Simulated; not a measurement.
The input:

```
crystal:
  lattice:
    - [4.0951174843, 0.0, 0.0]
    - [-2.0475587422, 3.5464757729, 0.0]
    - [0.0, 0.0, 5.1022277512]
  atoms:
    - { symbol: Cr, position: [0.0, 0.0, 0.0], spin: 1.9 }
    - { symbol: Cr, position: [0.0, 0.0, 0.5], spin: 1.9 }
    - { symbol: Co, position: [0.3333333333, 0.6666666667, 0.25], spin: 0.6 }
    - { symbol: Co, position: [0.6666666667, 0.3333333333, 0.75], spin: 0.6 }
    - { symbol: Ge, position: [0.3333333333, 0.6666666667, 0.75] }
    - { symbol: Ge, position: [0.6666666667, 0.3333333333, 0.25] }
basis:
  ecutwfc: 420
kpoints:
  mp_grid: { grid: [12, 12, 8] }
  band_path:
    path:
      - [[0.0, 0.0, 0.0], [0.5, 0.0, 0.0], [0.33333333, 0.33333333, 0.0], [0.0, 0.0, 0.0], [0.0, 0.0, 0.5], [0.5, 0.0, 0.5], [0.33333333, 0.33333333, 0.5], [0.0, 0.0, 0.5]]
      - [[0.5, 0.0, 0.5], [0.5, 0.0, 0.0]]
      - [[0.33333333, 0.33333333, 0.5], [0.33333333, 0.33333333, 0.0]]
    npoints: 14
hamiltonian:
  xc: pbesol
scf:
  occupations: { method: gaussian, width: 0.1 }
  n_extra_bands: 15
output:
  forces: true
  stress: true
  eigenvalues: true
  populations: true
  dos: { projected: true, de: 0.02, nscf_kmesh: { grid: [18, 18, 12] } }
  bader: true
  write_density: true
  write_potential: true
  elf: true
  volumetric_format: npy
magnetization:
  spin_polarized: true
```

Launched with:
```bash
dft run input.yaml --threads 1 --pin off --max-ram 2560MiB --backend cpu --events-out ev --progress --plain --runs-dir out
```

Predict the main features of the band structure and density of states. The path is Γ–M–K–Γ–A–L–H–A|L–M|H–K.

A metal: 4 spin-up and 7 spin-down bands cross the Fermi level along this path. Bands cross the Fermi level on every line of the path. The density of states at the Fermi level isn't well fixed here: it changes fast, and within 0.3 eV it runs from 4.6 to 11 per eV and cell. By projected weight, the states within 0.3 eV of the Fermi level are Cr 3d (60 %) and Co 3d (35 %).

The run may have settled in a state above the lowest, so this need not be the ground state. The cell is at −8 GPa in this functional.

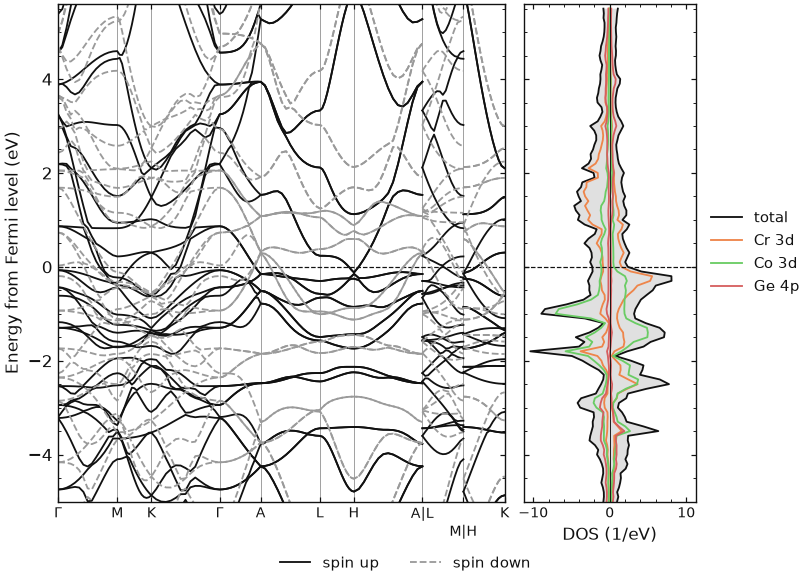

Band structure and density of states. Energies are counted from the Fermi level. The partial curves are projected on Löwdin-orthogonalised atomic shells. Spin-down states are drawn negative.

The PBEsol single point behind this (6 atoms in its input) took 8.9 min (wall time) on one thread of Arm Neoverse N1, with a peak memory of 1.2 GiB. The host was shared, and the program was a development build.
